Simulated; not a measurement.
# The crystal structure of Li

Li (space group P6/mmm, No. 191); a = 4.915 Å and c = 2.882 Å. This is the relaxed structure, by PBEsol with D4 dispersion.

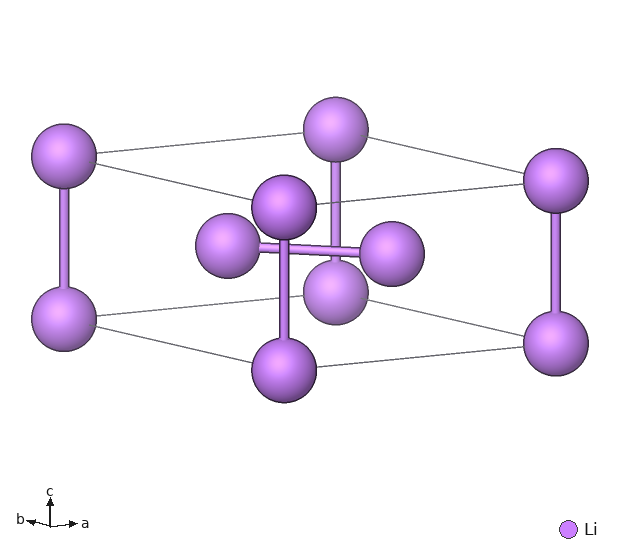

Thin lines mark the conventional cell.

Of the 3 Li atoms in the cell, 1 has two Li neighbours, 2.88 Å away, in a straight line. The other 2 have five Li neighbours, 2.84–2.88 Å away, at the corners of a trigonal bipyramid.

With 3 formula units in a cell of 60.3 Å³ the density is 0.57 g/cm³. Li normally takes another structure (Im3̄m).

The run (cell relaxation, PBEsol+D4, Li, 3 atoms, k-mesh 10×10×16, cutoff 420 eV) took 8.9 s on 4 threads of Arm Neoverse N1, shared host.
